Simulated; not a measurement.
## BeS (F-43m): refractive index against wavelength

The refractive index of BeS (F-43m) below the direct gap (5.58 eV on the mesh) is read from one computed spectrum, n = √(Re ε).

The structure is cubic, space group F-43m (No. 216). Conventional cell: a = 4.850 Å, b = 4.850 Å, c = 4.850 Å, α = 90.00°, β = 90.00°, γ = 90.00°. Around S on site c lie 4 Be at 2.10 Å. Be on site a has 4 S at 2.10 Å as nearest neighbours.

Method: PBEsol, independent particles, k-mesh 8×8×8 with interpolation inside its cells, Gaussian parameter 0.1 eV.

Launch of the response step: `dft run input.yaml --threads 4 --pin off --max-ram 8192MiB --backend cpu --events-out ev --progress --plain --runs-dir out`. The run took 4 s, on 4 threads of Intel(R) Xeon(R) Processor @ 2.50GHz (Skylake/Cascade Lake) (shared host).

```
wavelength (nm)  photon energy E (eV)       n
            850                 1.459  2.4656
            700                 1.771  2.4864
            633                 1.959  2.5012
            532                 2.331  2.5367
            450                 2.755  2.5884
            405                 3.061  2.6348
            365                 3.397       ?
```

In the single-oscillator model n² − 1 = E₀E_d/(E₀² − E²), so 1/(n² − 1) = E₀/E_d − E²/(E₀E_d) is linear in E².

Working, on the rows shown:

| x = E² (eV²) | y = 1/(n² − 1) |
| --- | --- |
| 2.12762 | 0.196882 |
| 3.13716 | 0.192969 |
| 3.83641 | 0.190259 |
| 5.43137 | 0.183998 |
| 7.59115 | 0.175444 |
| 9.37179 | 0.168289 |

Means: x̄ = 5.2493, ȳ = 0.18464. Σ(x − x̄)(y − ȳ) = -0.1528, Σ(x − x̄)² = 38.71. Slope = -0.1528 / 38.71 = -0.003947; intercept = ȳ − slope · x̄ = 0.20536. Turned back into n, the line misses the rows shown by at most 0.00053.

Q: What does the fit predict for the withheld row, and how well does it do?

A: At x = 11.538 the line gives y = 0.15982, that is 2.6939. The run gave 2.6966, so the extrapolation is off by 0.0027, 1.2 % of the range in the table.

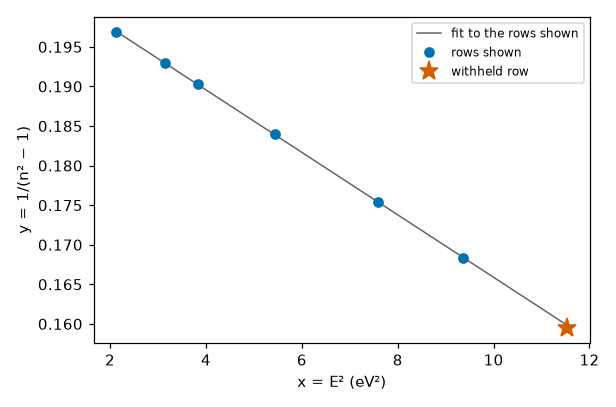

Refitted with all rows, the slope is -0.003974 and the intercept 0.20547. These give E₀ = √(intercept/−slope) = 7.19 eV and E_d = E₀/intercept = 35.0 eV; E₀ is 1.3 times the direct gap. The electronic limit at long wavelengths, without lattice vibrations, is n = √(1 + 1/intercept) = 2.422. The cell comes from an older database entry, whose edges can be off by a per cent or so. Excitons are left out and so are local fields; PBEsol gaps are as a rule too small.

[Logs are printed without paths, hosts, clocks, repeated set-up lines and the standing remarks that a program may print on its own settings, such as how far it seeks lower states.]
